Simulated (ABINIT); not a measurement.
# RbBH₄: electron bands

RbBH₄ in the cubic space group F4̄3m, with a = 6.906 Å. The bands below were computed with PBEsol in ABINIT (a plane-wave cutoff of 925 eV). Dots are the computed points. Zero is the top of the valence band.

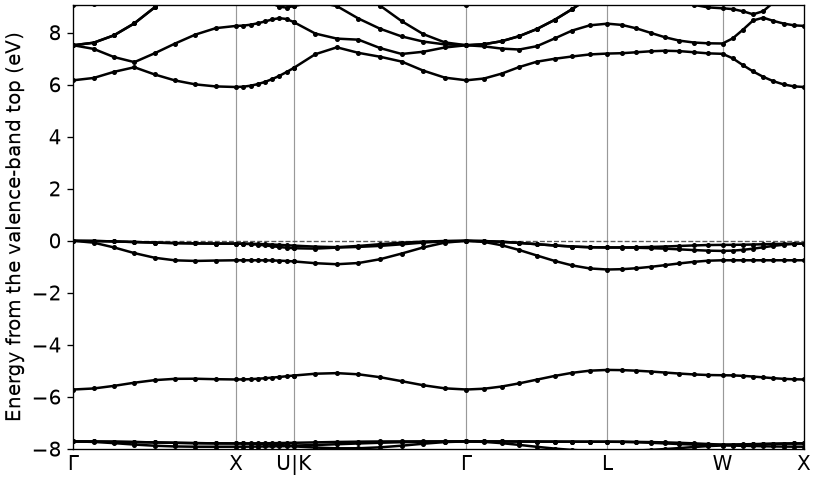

Along this path the valence-band top lies at Γ and the conduction-band bottom at X. That makes an indirect gap of 5.91 eV. Vertical transitions start at 6.02 eV, at X. The top valence bands (3 of them) reach down to −1.1 eV. A gap of 3.9 eV parts them from the next set. PBEsol as a rule gives too small a gap, so the measured one is probably larger. The structure is taken as given: this run doesn't tell whether it is the form that the compound takes at room conditions.

```
point  highest filled (eV)  lowest empty (eV)  difference (eV)
    Γ                 0.00               6.17             6.17
    X                −0.11               5.91             6.02
    U                −0.19               6.64             6.83
    K                −0.19               6.64             6.83
    L                −0.26               7.19             7.45
    W                −0.16               7.18             7.34
```

Wall times in the study that this comes from, which may hold more runs than are used here (ABINIT, PBEsol, RbBH4, 6 atoms, cutoff 34 Ha), all on 4 MPI ranks of Arm Neoverse N1, shared host:

| run | k-mesh | wall time |
| --- | --- | --- |
| SCF | 6×6×6 | 26 s |
| bands | – | 34 s |

Each time is that of one step. Some steps read the files of earlier runs, which need not all be listed here.
